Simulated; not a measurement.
C₂H₁₂AlNSi₂: single-point calculation

C₂H₁₂AlNSi₂, computed with RHF-MP2, frozen core/def2-QZVPP.

The geometry comes from this level: PBE0-D4/def2-TZVP.

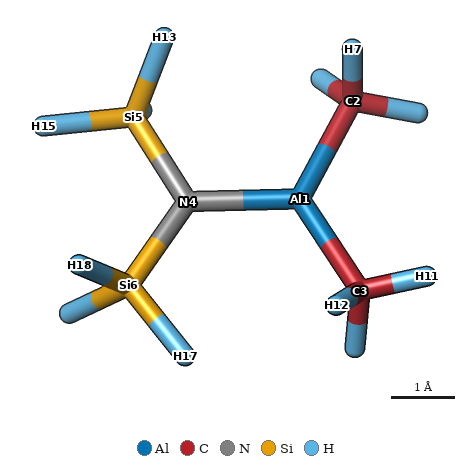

Fig. 1: The input geometry (stick view, seen at a tilt; atoms are numbered from 1 in the order of the input). Sticks mark near contacts. Bond lengths as drawn: Al–C 1.95 Å, Al–N 1.81 Å, C–H 1.09 to 1.10 Å, H–Si 1.49 Å and N–Si 1.73 Å.

Input
```yaml
crystal:
  periodic: [false, false, false]
  atoms:
    - {symbol: Al, position_ang: [-0.848049, -0.485471, -0.136886]}
    - {symbol: C, position_ang: [-0.597096, -1.736372, -1.612571]}
    - {symbol: C, position_ang: [-1.658838, -0.952987, 1.571744]}
    - {symbol: N, position_ang: [-0.260667, 1.201591, -0.416607]}
    - {symbol: Si, position_ang: [0.559140, 1.586426, -1.894975]}
    - {symbol: Si, position_ang: [-0.475394, 2.486595, 0.721962]}
    - {symbol: H, position_ang: [0.423828, -2.134257, -1.613855]}
    - {symbol: H, position_ang: [-0.753475, -1.274345, -2.591743]}
    - {symbol: H, position_ang: [-1.273846, -2.591696, -1.533367]}
    - {symbol: H, position_ang: [-2.626325, -0.457137, 1.701608]}
    - {symbol: H, position_ang: [-1.827936, -2.030123, 1.652037]}
    - {symbol: H, position_ang: [-1.037889, -0.644878, 2.417986]}
    - {symbol: H, position_ang: [1.619877, 0.588015, -2.199729]}
    - {symbol: H, position_ang: [-0.369113, 1.627081, -3.059141]}
    - {symbol: H, position_ang: [1.194317, 2.927796, -1.764052]}
    - {symbol: H, position_ang: [-1.108662, 3.673291, 0.081555]}
    - {symbol: H, position_ang: [-1.354964, 2.024471, 1.828037]}
    - {symbol: H, position_ang: [0.819154, 2.934955, 1.306843]}
basis:
  gaussian: {orbitals: "def2-QZVPP.json"}
correlation: {method: mp2}
```

Run as:
```bash
dft run in.yaml --threads 4 --pin off --events-out ev --progress --plain --max-ram 63488MiB --backend cuda --devices 0, --max-vram 37GiB
```

The program's output
```
Functional definition: HF
  name "HF"
  cite "Fock, Z. Phys. 61, 126 (1930) doi:10.1007/BF01340294"
  parent pbe
  exchange = exact_x
  correlation = 0
4318 factors; integrals over basis functions are off by at most 9.4e-4 eV
mean field evaluation 1: about -26038.4467 eV, gradient 5.5e1 eV
mean field evaluation 2: about -26038.5872 eV, gradient 5.5e1 eV
mean field evaluation 4: about -26045.8735 eV, gradient 6.3e0 eV
mean field evaluation 8: about -26046.0078 eV, gradient 3.1e-1 eV
mean field -26046.00830659 eV, -957.1731506488 hartree, gradient 1.6e-6 eV, S^2 0.000000; 0 other end points of the search recorded, 0 dependent functions left out
18 core orbitals not correlated: weight in the atoms' cores, before any rotation towards them, 1.000 or more for the frozen orbitals, at most 0.000 for the correlated occupied ones
reference -26046.00830659 eV, -957.1731506488 hartree; 18, 18 occupied and 705, 705 virtual orbitals, 4318 factors
second order -26.26565387 eV of doubles, -0.00000000 eV of singles
Total energy: -26072.27396047 eV, -958.1383956251 hartree
```

Key numbers

```json
{"quantity": "outcome", "value": "converged"}
{"quantity": "total energy", "value": "−26072.2740 eV"}
{"quantity": "mean-field energy", "value": "−26046.0083 eV"}
{"quantity": "SCF solution under orbital rotations", "value": "stable"}
{"quantity": "hardware", "value": "4 CPU threads and a GPU, shared host"}
{"quantity": "wall time", "value": "3.5 s (CPU time 6.9 s)"}
{"quantity": "peak memory", "value": "1.3 GiB"}
```

Hardware used: one NVIDIA H100 GPU, with 4 threads of AMD EPYC 7R13. The machine and GPU were shared with other jobs. The program was a development build.
